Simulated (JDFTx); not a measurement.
```cif
data_structure
_symmetry_space_group_name_H-M 'P 1'
_symmetry_Int_Tables_number 1
_cell_length_a 3.2820
_cell_length_b 3.2820
_cell_length_c 3.2820
_cell_angle_alpha 90.000
_cell_angle_beta 90.000
_cell_angle_gamma 90.000
_cell_volume 35.35
loop_
_atom_site_label
_atom_site_type_symbol
_atom_site_fract_x
_atom_site_fract_y
_atom_site_fract_z
_atom_site_occupancy
Ti1 Ti 0.00000 0.00000 0.00000 1
Ti2 Ti 0.50000 0.50000 0.50000 1
```

Space group Im-3m; computed pressure about −3 GPa in this cell.

Method: JDFTx 1.7.0 (patched build), Kohn-Sham DFT of a periodic cell, PBE, PseudoDojo-SR-PBE-0.5-standard.

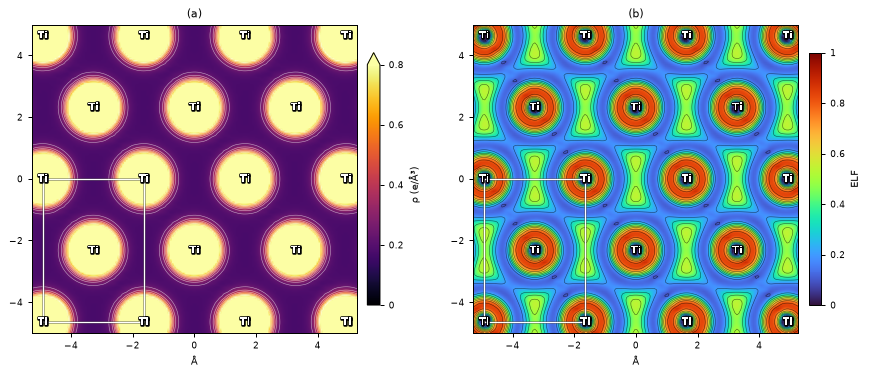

Ti. (a) valence electron density; (b) ELF on the (101̄) plane of the conventional cell.

In a pseudopotential calculation such maps are meaningful between the atoms, not at the nuclei.

> What does the map show?

The plane passes through Ti nuclei.
Ti–Ti (2.84 Å): the density is about 0.19 e/Å³ at the midpoint; the ELF is about 0.20 at the midpoint; no shared electron pair shows on this line.
Between the atoms the lowest density in this plane is 0.17 e/Å³.
The features right at Ti lie inside the core regions, where the map follows smoothed inner orbitals and isn't to be read closely.

The PBE single point behind this took 47 s on one thread of Arm Neoverse V1. The command was `jdftx -c 1 -i Ti.in -o Ti.out`. The host was shared, so the time is rough.
